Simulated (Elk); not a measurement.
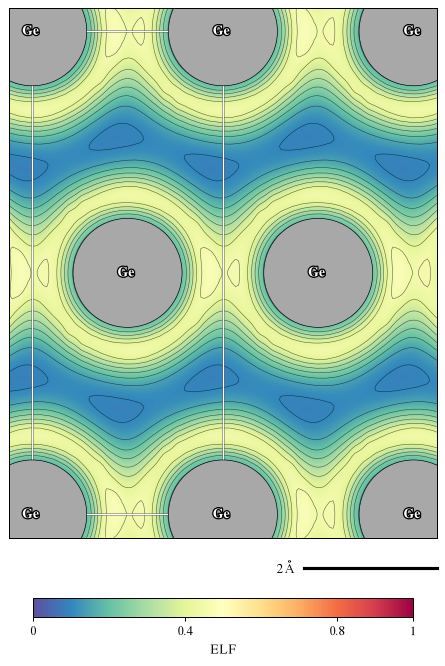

Ge. ELF on the (110) plane of the conventional cell. Grey discs cover the atomic cores.

Space group Imma; a structure from a database of computed crystals, not necessarily the ambient phase.

Method: Kohn-Sham DFT of a periodic cell, PBEsol, APW+lo converged in Elk 11.2.3 (patched build).

```
Ge
1.0
     4.99180    0.00000    0.00000
     0.00000    5.30173    0.00000
     0.00000    0.00000    2.87389
Ge
4
Direct
  0.00000 0.75000 0.06406
  0.50000 0.25000 0.56406
  0.00000 0.25000 0.93594
  0.50000 0.75000 0.43594
```

### What does the map show?

Atoms in the plane: Ge. Ge–Ge (2.87 Å): the ELF is about 0.45 at the midpoint.

Cost: the PBEsol single point behind this (2 atoms in its input) took 4.9 min on 2 threads of Arm Neoverse V2. Launch command: `OMP_NUM_THREADS=2 elk`. The host was shared with other jobs.
